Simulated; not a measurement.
## Band gap of In2Se3 (layers cut from the bulk crystal) from density functionals to GW

Which level of theory is worth its cost for the gap of In2Se3 (layers cut from the bulk crystal)?

Method: density functionals, hybrids and G0W0, plane waves, PAW.

## Step 1: Set-up

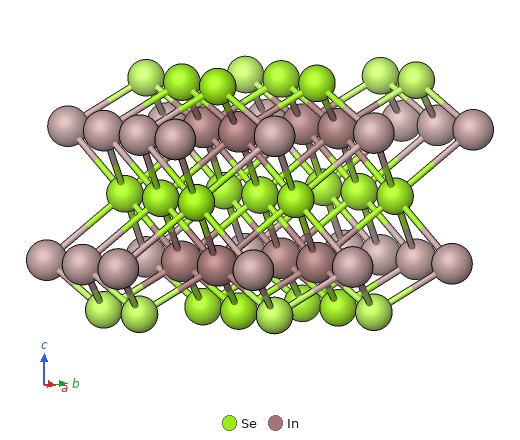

The cell as given, from the side, with the c axis up (selenium green, indium brown). 2×2×1 cells are drawn. Some periodic images of atoms are drawn too.

The cell holds 5 atoms: 3 Se and 2 In. Cell: a = 3.964 Å, b = 3.965 Å, c = 36.100 Å, α = 90.0°, β = 90.0°, γ = 120.0°. It derives from In2Se3. Vacuum lies along c.

The structure was relaxed with PBE-D3(BJ). At the settings of the band run the largest force is still 0.10 eV/Å. The runs that relaxed it are not among those shown. The default PAW set here is soft_2. Its files were made with PBE. The Coulomb interaction is cut off across the vacuum.

## Step 2: PBE on the 6×6×1 mesh

The cheap functional maps the bands first; the places of the edges decide which points the dearer methods must see.

This step: DFT, PBE, plane waves, PAW.

Input file input.yaml:

```yaml
crystal:
  lattice:
    - [3.964323945, 0.0008273117, 0.0]
    - [-1.9830464137, 3.4329536581, 0.0]
    - [0.0, 0.0, 36.1]
  atoms:
    - { symbol: Se, position: [0.3359206535, 0.6692659313, 0.4108861016] }
    - { symbol: In, position: [0.669242487, 0.335924984, 0.4484169093] }
    - { symbol: Se, position: [0.002670878, 0.002662688, 0.5] }
    - { symbol: In, position: [0.336099269, 0.669400392, 0.5515830907] }
    - { symbol: Se, position: [0.6694211025, 0.3360594447, 0.5891138984] }
  periodic: [true, true, false]
kpoints:
  mp_grid: { grid: [6, 6, 1] }
  band_path:
    path:
      - [0, 0, 0]
      - [0.5, 0, 0]
      - [0.3333333333333, 0.3333333333333, 0]
      - [0, 0, 0]
    npoints: 10
hamiltonian:
  xc: pbe
scf:
  occupations: { method: fermi_dirac, width: 0.02 }
  n_extra_bands: 5
output:
  eigenvalues: true
  forces: true
  stress: true
  write_density: true
  write_potential: true
  elf: true
  volumetric_format: npy
```

Started as:

```sh
dft run input.yaml --threads 3 --pin off --max-ram 92160MiB --backend cuda --events-out ev --progress --plain --runs-dir out --devices 1 --max-vram 13GiB  # rebuilt from the run's record
```

Numbers of over 12 decimals in the logs are rounded to 6 here.

Log:

```text
scf.n_extra_bands = 5 over 37 filled bands (N_el = 74.0): the run solves 42 bands
GPUs: using 1 of 1 available (devices: 1).
Engine: dft, x86_64-unknown-linux-gnu
Pseudopotentials: kind: paw
Pseudopotential: Se, paw, valence charge 16, recommended cutoff 420 eV (normal), Se.paw
Pseudopotential: In, paw, valence charge 13, recommended cutoff 420 eV (normal), In.paw
Functional definition: PBE
  parameter kappa = 0.804
  parameter beta = 0.066725
  exchange = pbe_x(kappa = kappa, mu = beta*pi^2/3)
  correlation = pbe_c(beta = beta)
device memory: the entry about to start is reckoned to put 6.2 GiB on a device that reports 31.6 GiB free (of which the cap on the GPU budget leaves the run 13.0 GiB)
GPU FFT provider: cuFFT
GPU libraries: cuBLAS 13.8.2, cuFFT 12.4.0, cuSOLVER 12.3.4
Crystal: 5 atoms, lattice volume = 491.356 Å³
Basis set: ecut = 420 eV, 9721 PW (Γ), exchange–correlation on 54×54×486 points (8 copies of the dense FFT grid, shifted against one another)
Bands: 42, of which v1, the nominal top of the filled ones, is band 37 counted from 1 (36 counted from 0)
Symmetry: 2 space group operations
Space group: P-1 (ITA 2), of the structure as read, at distance tolerance 7.9e-5 Å
k-points: 20 of 36
Non-local potential: Se, projectors of the file, l = 0: 2, l = 1: 2, l = 2: 3, l = 3: 1
Non-local potential: In, projectors of the file, l = 0: 2, l = 1: 2, l = 2: 2, l = 3: 2
PAW form: soft (Blöchl's): semilocal exchange-correlation on the pseudo side does not see the compensation charge
PAW one-centre angular grid: Se, 590 points (default); XC on 64 Gauss nodes
PAW one-centre angular grid: In, 590 points (default); XC on 64 Gauss nodes
Initial density: superposition of atomic densities (neutral atoms: chi_scale 0, normalization atom), corrected by the library's trained network
Initial wavefunctions: pseudopotential atomic-orbital guess
GPU buffer pool allocated for 177147 grid points (all kernels)
GPU transforms: local potential and band sums: pruned to the plane-wave sphere, on 27×27×243
Functional: x = pbe(κ = 0.804, μ = 0.219515), c = pbe(β = 0.066725)
SCF iter   1: F=—  HF=-27605.297820 eV  |F-HF|=—  |Δ(HF+E_count)|=         —  Δρ=6.59e-4  dr2=2.88e-3  ethr=1.77e-3  ⟨swp⟩=15.7  Hψ=4760  notcnv=0
preconditioner: auto → Resta (q_TF=auto, 1.990 Å⁻¹)  ε∞=1.7  [insulator: Δε(μ)=0.466 eV  Ē_g=12.917 eV  σ=0.020 eV  W_gap=1.00  n_scr=76 (ndim 8)  ℏωp=11.1 eV  f_vac=0.727  D(μ)=0.00/eV (n_scr^D=0)  ε∞_Penn≈1.7  vacuum switching on, ρ_ref=1.2e-2 e/Å³]
SCF iter   2: F=—  HF=-27605.295996 eV  |F-HF|=—  |Δ(HF+E_count)|=   1.82e-3  Δρ=3.38e-4  dr2=6.52e-4  ethr=3.89e-6  ⟨swp⟩=4.0  Hψ=2501  notcnv=0  defer=17
SCF iter   3: F=—  HF=-27605.296499 eV  |F-HF|=—  |Δ(HF+E_count)|=   5.02e-4  Δρ=1.57e-4  dr2=7.79e-4  ethr=8.81e-7  ⟨swp⟩=3.6  Hψ=1911  notcnv=0  defer=17
SCF iter   4: F=—  HF=-27605.296483 eV  |F-HF|=—  |Δ(HF+E_count)|=   1.56e-5  Δρ=6.77e-5  dr2=3.22e-5  ethr=8.81e-7  ⟨swp⟩=2.1  Hψ=1038  notcnv=0  defer=17
SCF iter   5: F=—  HF=-27605.296766 eV  |F-HF|=—  |Δ(HF+E_count)|=   2.83e-4  Δρ=2.77e-5  dr2=3.48e-6  ethr=4.35e-8  ⟨swp⟩=2.9  Hψ=1698  notcnv=0  defer=17
SCF iter   6: F=—  HF=-27605.296771 eV  |F-HF|=—  |Δ(HF+E_count)|=   5.22e-6  Δρ=8.18e-6  dr2=4.14e-7  ethr=4.71e-9  ⟨swp⟩=3.1  Hψ=1422  notcnv=0  defer=17
SCF iter   7: F=-27605.296772 eV  HF=-27605.296772 eV  |F-HF|=6.76e-8  |Δ(HF+E_count)|=   4.95e-7  Δρ=2.01e-6  dr2=4.86e-8  ethr=1.35e-10  ⟨swp⟩=21.9  Hψ=8092  notcnv=0
SCF 1 converged in 7 iterations: F = -27605.296772 eV  dr2 = 4.86e-8
  Residual-converged pass: ⟨swp⟩=1.2  Hψ=925  notcnv=0  max |occ|·‖R‖ = 7.0e-9 eV (tolerance 1.0e-8 eV)  dr2=4.86e-8  dr2_onsite=6.05e-9  max |Δocc| = 1.9e-14
[...]
device memory: the entry about to start is reckoned to put 4.1 GiB on a device that reports 31.7 GiB free (of which the cap on the GPU budget leaves the run 13.0 GiB)
NSCF: frozen V_eff on 31 k-points
WARN: The input density's exchange-correlation potential varies sharply where the density is thin. Do not read a vacuum level from v_tot or v_xc, or from such a field of the output density. On a cell that repeats whose density bears no net charge and no dipole along the vacuum's axis use v_es (v_loc + v_h of the components); under efield.dipole_correction with no amplitude use v_es + v_field, which holds any external [...]
SCF converged after 7 iterations
Free energy (F): -27605.296772 eV
Harris-Foulkes:  -27605.296772 eV  (|F-HF|=6.76e-8)
Internal energy: -27605.296771 eV  (E = F + TS)
E sigma→0 (E₀):  -27605.296771 eV
Entropy (-TS):   -0.000001 eV (-0.000 meV/atom)
Fermi energy:    -5.915875 eV
--- Per-component energies (eV) ---
  E_band       = -2237.993359
  E_kinetic    = 842.083533
  E_local      = -236209.824212  (includes V_loc(G=0)·N_el)
  E_nonlocal   = -1050.808282
  E_hartree    = 117313.715361
  E_xc         = -741.772796
  E_vxc        = -491.448277  (∫ρ·V_xc dr)
  E_paw        = -14047.454100  (= ΣΔE_a)
  E_vpaw       = 44.614795  (= ΣTr[D̂ρ^β])
  E_aug_tail   = -0.001743  (compensation charges beyond the density's cutoff)
  E_ewald      = 106288.765468
  E_smearing   = -0.000001  (= −TS)
  E_closure    = 0.000000  (closes the sum)
  Σ components = -27605.296772   (vs F -27605.296772, Δ=0.00e0)
--- Forces (eV/Å), atoms counted from 1 ---
  atom   1  Se     0.00008014     0.00009752    -0.10146165
  atom   2  In     0.00012395     0.00011741    -0.06623010
  atom   3  Se     0.00000000     0.00000000     0.00000000
  atom   4  In    -0.00012395    -0.00011741     0.06623010
  atom   5  Se    -0.00008014    -0.00009752     0.10146165
  max |Σ_I F_I| component: 1.39e-17 eV/Å
--- 2D stress c σ (N/m, compression-positive) ---
        1.716028       0.001173       0.000000
        0.001173       1.713773       0.000000
        0.000000       0.000000       0.000000
  P = ½ c Tr σ = 1.7149 N/m
--- Band table (eV; the first three rows and the last of 20) ---
  k-point 0: bands = [... 33 lower, -6.2916, -6.2912, -6.1995, -6.1990, -4.6429, -3.3210, -2.8537, -0.9569, ... 1 higher]
  k-point 1: bands = [... 33 lower, -7.0991, -6.6509, -6.5839, -6.1571, -3.6659, -3.3726, -1.8353, -0.9402, ... 1 higher]
  k-point 2: bands = [... 33 lower, -7.5168, -7.1036, -6.5182, -6.2920, -5.0494, -3.1066, -2.0785, -0.4149, ... 1 higher]
  k-point 19: bands = [... 33 lower, -7.9546, -7.3301, -6.4664, -6.3778, -5.6892, -3.3602, -2.2096, -0.6078, ... 1 higher]
```

Run time: 14 s. Hardware: 1 × NVIDIA H100 80GB HBM3 (shared by 6 runs) with 3 threads of AMD EPYC 7R13 (Zen 3), shared host; peak memory 1.2 GiB.

This step gave:

```
filled bands                    : 37
gap                             : 0.4634 eV
valence top at                  : k = (0.150, 0.000, 0.000)
conduction bottom at            : M
least direct gap                : 0.6886 eV
cell height                     : 36.1 Å
thickness between outer atoms   : 6.434 Å
ionisation potential (top face) : 6.153 eV
electron affinity (top face)    : 5.689 eV
```

The gap is indirect, with the least direct gap 0.23 eV higher.

## Step 3: PBE+SOC on the 6×6×1 mesh

Spin-orbit coupling can split or shift the edges; a non-collinear run measures by how much.

This step: DFT, PBE with spin-orbit coupling, plane waves, PAW.

Changes to input.yaml since step 2:

```diff
@@ -25,3 +25,6 @@
   occupations: { method: fermi_dirac, width: 0.02 }
-  n_extra_bands: 5
+  n_extra_bands: 10
+magnetization:
+  noncollinear: true
+  spin_orbit: true
 output:
@@ -30,5 +33 @@
   stress: true
-  write_density: true
-  write_potential: true
-  elf: true
-  volumetric_format: npy
```

Log:

```text
[...]
GPUs: using 1 of 1 available (devices: 1).
[...]
non-collinear run that drives no moment, with spin-orbit: no starting moment large enough to seed its density (crystal.atoms[].spin), no starting occupations that ask for one, no magnetisation constraint and no magnetic field, so the semilocal B_xc is pinned to zero
[...]
GPU FFT provider: cuFFT
GPU libraries: cuBLAS 13.8.2, cuFFT 12.4.0, cuSOLVER 12.3.4
Crystal: 5 atoms, lattice volume = 491.356 Å³
Basis set: ecut = 420 eV, 9721 PW (Γ), exchange–correlation on 54×54×486 points (8 copies of the dense FFT grid, shifted against one another)
Bands: 84, of which v1, the nominal top of the filled ones, is band 74 counted from 1 (73 counted from 0)
Symmetry: 2 space group operations + 2 with time reversal
[...]
k-points: 20 of 36
[...]
atom   1  Se     0.00008082     0.00009853    -0.10284902
  atom   2  In     0.00012344     0.00011642    -0.06430729
  atom   3  Se     0.00000000     0.00000000     0.00000000
  atom   4  In    -0.00012344    -0.00011642     0.06430729
  atom   5  Se    -0.00008082    -0.00009853     0.10284902
  max |Σ_I F_I| component: 1.36e-20 eV/Å
--- 2D stress c σ (N/m, compression-positive) ---
        1.710480       0.001172       0.000000
        0.001172       1.708225       0.000000
        0.000000       0.000000       0.000000
  P = ½ c Tr σ = 1.7094 N/m
--- Band table (eV; the first three rows and the last of 20) ---
  k-point 0: bands = [... 70 lower, -6.1447, -6.1447, -6.0622, -6.0622, -4.6266, -4.6266, -3.3142, -3.3142, ... 6 higher]
  k-point 1: bands = [... 70 lower, -6.5046, -6.5046, -6.1406, -6.1406, -3.6575, -3.6575, -3.3678, -3.3678, ... 6 higher]
  k-point 2: bands = [... 70 lower, -6.5540, -6.5540, -6.2446, -6.2446, -5.0436, -5.0436, -3.0977, -3.0977, ... 6 higher]
  k-point 19: bands = [... 70 lower, -6.5530, -6.5530, -6.2899, -6.2899, -5.6803, -5.6803, -3.3502, -3.3502, ... 6 higher]
[key lines of the parts left out:]
SCF converged after 9 iterations
Magnetization: |M| = 0.0000 μB,  M = (+0.0000, +0.0000, +0.0000) μB
Free energy (F): -27609.633257 eV
Fermi energy:    -5.880986 eV
```

It took 19 s on 1 × NVIDIA H100 80GB HBM3 (shared by 6 runs) with 3 threads; peak memory 2 GiB.

Numbers from this step:

* filled bands: 74
* gap: 0.3816 eV
* valence top at: Γ
* conduction bottom at: M
* least direct gap: 0.6094 eV
* cell height: 36.1 Å
* thickness between outer atoms: 6.434 Å
* ionisation potential (top face): 6.062 eV
* electron affinity (top face): 5.681 eV

The gap stands −0.08 eV against PBE, and the valence top moves to Γ.

## Step 4: r2SCAN on the 6×6×1 mesh

r2SCAN sits between gradient functionals and hybrids in what it does to gaps, at little more than semilocal cost.

This step: DFT, r2SCAN, plane waves, PAW.

Changes to input.yaml since step 3:

```diff
@@ -16,15 +16,12 @@
     path:
-      - [0, 0, 0]
-      - [0.5, 0, 0]
-      - [0.3333333333333, 0.3333333333333, 0]
-      - [0, 0, 0]
-    npoints: 10
+      - [0.0, 0.0, 0.0]
+      - [0.5, 0.0, 0.0]
+      - [0.3333333333, 0.3333333333, 0.0]
+      - [0.15, 0.0, 0.0]
+    npoints: 1
 hamiltonian:
-  xc: pbe
+  xc: r2scan
 scf:
-  occupations: { method: fermi_dirac, width: 0.02 }
-  n_extra_bands: 10
-magnetization:
-  noncollinear: true
-  spin_orbit: true
+  occupations: { method: fixed }
+  n_extra_bands: 5
 output:
@@ -33 +30,5 @@
   stress: true
+  write_density: true
+  write_potential: true
+  elf: true
+  volumetric_format: npy
```

Log:

```text
[...]
GPUs: using 1 of 1 available (devices: 1).
[...]
GPU FFT provider: cuFFT
GPU libraries: cuBLAS 13.8.2, cuFFT 12.4.0, cuSOLVER 12.3.4
Crystal: 5 atoms, lattice volume = 491.356 Å³
Basis set: ecut = 500 eV, 12485 PW (Γ), exchange–correlation on 120×120×1080 points (64 copies of the dense FFT grid, shifted against one another)
[...]
k-point 1: bands = [... 33 lower, -7.4767, -7.0225, -6.9391, -6.5378, -3.6379, -3.3208, -1.6222 (-1.6222°), -0.7282, ... 1 higher]
  k-point 2: bands = [... 33 lower, -7.8867, -7.4683, -6.8962, -6.6804, -5.1035, -3.0553, -1.8782, -0.2549, ... 1 higher]
  k-point 19: bands = [... 33 lower, -8.2850, -7.6999, -6.8448, -6.7695, -5.7765, -3.3119, -2.0328, -0.4969, ... 1 higher]
  ° read free of the cell's end (the report's vacuum.weakly_bound_levels)
[key lines of the parts left out:]
SCF converged after 7 iterations
Free energy (F): -27661.229112 eV
Fermi energy:    -6.537814 eV
P = ½ c Tr σ = -0.1619 N/m
```

Elapsed: 16 s, on 1 × NVIDIA H100 80GB HBM3 (shared by 6 runs) with 3 threads; peak memory 1.8 GiB; 29 s of CPU time.

Numbers from this step:

```yaml
gap: 0.7557 eV
valence_top_at: k = (0.150, 0.000, 0.000)
conduction_bottom_at: M
least_direct_gap: 0.9929 eV
ionisation_potential_top_face: 6.533 eV
electron_affinity_top_face: 5.777 eV
```

The gap stands +0.29 eV against PBE.

## Step 5: HSE06 on the 6×6×1 mesh

HSE06 mixes in a quarter of exact exchange at short range. Exchange couples all pairs of k points, which makes a full band path dear, so levels are read on the mesh and at chosen points.

This step: DFT, HSE06, plane waves, PAW.

Changes to input.yaml since step 4:

```diff
@@ -22,3 +22,3 @@
 hamiltonian:
-  xc: r2scan
+  xc: hse06
 scf:
@@ -26,9 +26,4 @@
   n_extra_bands: 5
+  convergence: { dr2_threshold: 1.0e-10 }
 output:
   eigenvalues: true
-  forces: true
-  stress: true
-  write_density: true
-  write_potential: true
-  elf: true
-  volumetric_format: npy
```

Log:

```text
[...]
GPUs: using 1 of 1 available (devices: 1).
[...]
davidson cushion auto → on  (no smearing: the cushion is to keep the highest requested band from converging to the state above it; pin scf.eigensolver.cushion to override)
[...]
GPU FFT provider: cuFFT
GPU libraries: cuBLAS 13.8.2, cuFFT 12.4.0, cuSOLVER 12.3.4
Crystal: 5 atoms, lattice volume = 491.356 Å³
Basis set: ecut = 420 eV, 9721 PW (Γ)
[...]
k-point 0: bands = [... 33 lower, -6.9119, -6.9115, -6.8178, -6.8172, -4.4936, -3.0111, -2.6482, -0.6612, ... 1 higher]
  k-point 1: bands = [... 33 lower, -7.7827, -7.3054, -7.2303, -6.7701, -3.4661, -3.1190, -1.5433, -0.6372, ... 1 higher]
  k-point 2: bands = [... 33 lower, -8.2561, -7.7997, -7.1744, -6.9207, -4.9920, -2.7991, -1.8291, -0.2160, ... 1 higher]
  k-point 19: bands = [... 33 lower, -8.6884, -8.0487, -7.1244, -7.0175, -5.7074, -3.0769, -1.9748, -0.4536, ... 1 higher]
  the weakly bound empty levels are not read free of the cell's end (exact_exchange)
[key lines of the parts left out:]
Free energy (F): -27617.839262 eV
Fermi energy:    -6.770150 eV
```

Wall time 88 s (1 × NVIDIA H100 80GB HBM3 (shared by 6 runs) with 3 threads); peak memory 2.6 GiB.

This step gave:

- gap: 1.058 eV
- valence top at: k = (0.150, 0.000, 0.000)
- conduction bottom at: M
- least direct gap: 1.310 eV
- ionisation potential (top face): 6.766 eV
- electron affinity (top face): 5.708 eV

The gap stands +0.59 eV against PBE.

## Step 6: G0W0@PBE, 6×6×1 mesh, 798 empty bands, screening to 80 eV

G0W0 replaces the xc potential by the self-energy, built once from these orbitals. Only a window of levels is corrected, while the sums run over the empty bands that the input names.

This step: G0W0 on PBE, plane waves, PAW.

Changes to input.yaml since step 5:

```diff
@@ -14,16 +14,12 @@
   mp_grid: { grid: [6, 6, 1] }
-  band_path:
-    path:
-      - [0.0, 0.0, 0.0]
-      - [0.5, 0.0, 0.0]
-      - [0.3333333333, 0.3333333333, 0.0]
-      - [0.15, 0.0, 0.0]
-    npoints: 1
 hamiltonian:
-  xc: hse06
+  xc: pbe
 scf:
   occupations: { method: fixed }
-  n_extra_bands: 5
   convergence: { dr2_threshold: 1.0e-10 }
-output:
-  eigenvalues: true
+gw:
+  n_empty_bands: 798
+  ecut_chi: 80.0
+  qp_bands: [v2, c2]
+  qp_kpoints: band_edges
+  screening: { model: contour_deformation }
```

Log:

```text
GPUs: using 1 of 1 available (devices: 1).
[...]
GPU FFT provider: cuFFT
GPU libraries: cuBLAS 13.8.2, cuFFT 12.4.0, cuSOLVER 12.3.4
Crystal: 5 atoms, lattice volume = 491.356 Å³
Basis set: ecut = 420 eV, 9721 PW (Γ)
Bands: 45, of which v1, the nominal top of the filled ones, is band 37 counted from 1 (36 counted from 0)
[... 1 set-up line as in the run before ...]
[...]
k-points: 20 of 36
[...]
1    39     -3.3724   -10.3144    -3.6278   -14.2886  0.7053    -3.0107    -3.0261  root
[...]
19    36     -6.4663   -17.3700     1.9996   -14.9348  0.6724    -6.9398    -6.9019  root
    19    37     -6.3777   -17.7532     1.8370   -15.4983  0.6824    -6.8262    -6.7956  root
    19    38     -5.6890   -10.5577    -2.5302   -13.2553  0.7112    -5.5190    -5.5216  root
    19    39     -3.3601    -9.7522    -3.7867   -13.8884  0.7034    -2.9926    -3.0106  root
[key lines of the parts left out:]
SCF converged after 10 iterations
Free energy (F): -27605.296869 eV
Fermi energy:    -6.157001 eV
```

Elapsed: 4.3 min, on 1 × NVIDIA H100 80GB HBM3 (shared by 6 runs) with 3 threads; peak memory 6.3 GiB; 8.1 min of CPU time.

This step gave:

| Property | Result |
| --- | --- |
| bands summed | 835 |
| plane waves in the screening matrix | 767 |
| G0W0 gap on the mesh | 1.038 eV |
| k of the valence top | 0, 0.1667, 0 |
| k of the conduction bottom | -0.5, 0, 0 |
| starting gap on the mesh | 0.4677 eV |
| least direct G0W0 gap on the computed points | 1.274 eV |

The gap on the mesh goes from 0.47 eV to 1.04 eV, a correction of +0.57 eV. Between the two edge states, bare exchange in place of the xc potential would open the gap by 4.86 eV, and correlation takes back 4.29 eV.

## Step 7: All levels together

Times are wall times on 1 × NVIDIA H100 80GB HBM3 (shared by 6 runs) with 3 threads of AMD EPYC 7R13 (Zen 3), shared host, good to a factor of about two. G0W0 rows are gaps on the mesh, lowered by the amount that the mesh misses the start's edges, a rough step that assumes the same correction there, and left as they are where G0W0 moved an edge. Each GW time includes its own self-consistent start, and the row with a band path holds that path's cost.

| level | mesh | empty bands, cutoff | gap (eV) | least direct gap (eV) | time |
| --- | --- | --- | --- | --- | --- |
| PBE | 6×6×1 | - | 0.46 | 0.69 | 14 s |
| PBE+SOC | 6×6×1 | - | 0.38 | 0.61 | 19 s |
| r2SCAN | 6×6×1 | - | 0.76 | 0.99 | 16 s |
| HSE06 | 6×6×1 | - | 1.06 | 1.31 | 88 s |
| G0W0@PBE | 6×6×1 | 798, 80 eV | 1.03 | - | 4.3 min |

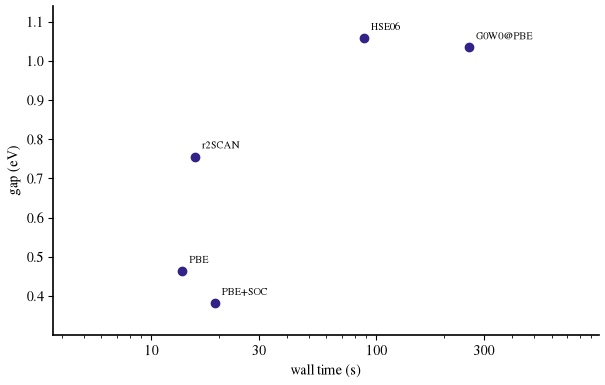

Gap against wall time for each level.

## Step 8: Results

```
PBE              : 0.46 eV
PBE+SOC          : 0.38 eV
r2SCAN           : 0.76 eV
HSE06            : 1.06 eV
G0W0@PBE         : 1.03 eV (835 bands)
how G0W0 is read : gap on the mesh, lowered by the amount that the mesh misses the start's edges, a rough step that assumes the same correction there
known limits     : not at the basis limit; coarse mesh for a sheet; no spin-orbit coupling
```

The lowest rung within 0.25 eV of G0W0@PBE is HSE06 (1.06 eV). Of the functionals, HSE06 lies nearest G0W0@PBE (+0.02 eV), at 0.34 times its time. Spin-orbit coupling changes the PBE gap by −0.08 eV; only rows marked SOC hold it. Bands and cutoff are finite, so the gap is not at the basis limit. The miss can reach some tenths of an eV and take either sign; the mesh is an error of its own. The mesh in the plane is coarse for a sheet; gap and any exciton binding can still move on denser ones.

[Paths, hosts, dates, memory and timing lines, banners, echoed tables and standing remarks are left out of the program output.]

[Logs are printed without paths, hosts, clocks, repeated set-up lines and the standing remarks that a program may print on its own settings, such as how far it seeks lower states.]

[Runs of the session that timed out or met a known fault of the program may be left out.]

[Cells called generated may have been cut or substituted from an entry of the Crystallography Open Database or the Materials Project.]

[Hosts, paths, dates, database ids (printed as entryN), source tags and the programs' standing remarks are cut or masked in the printed files.]
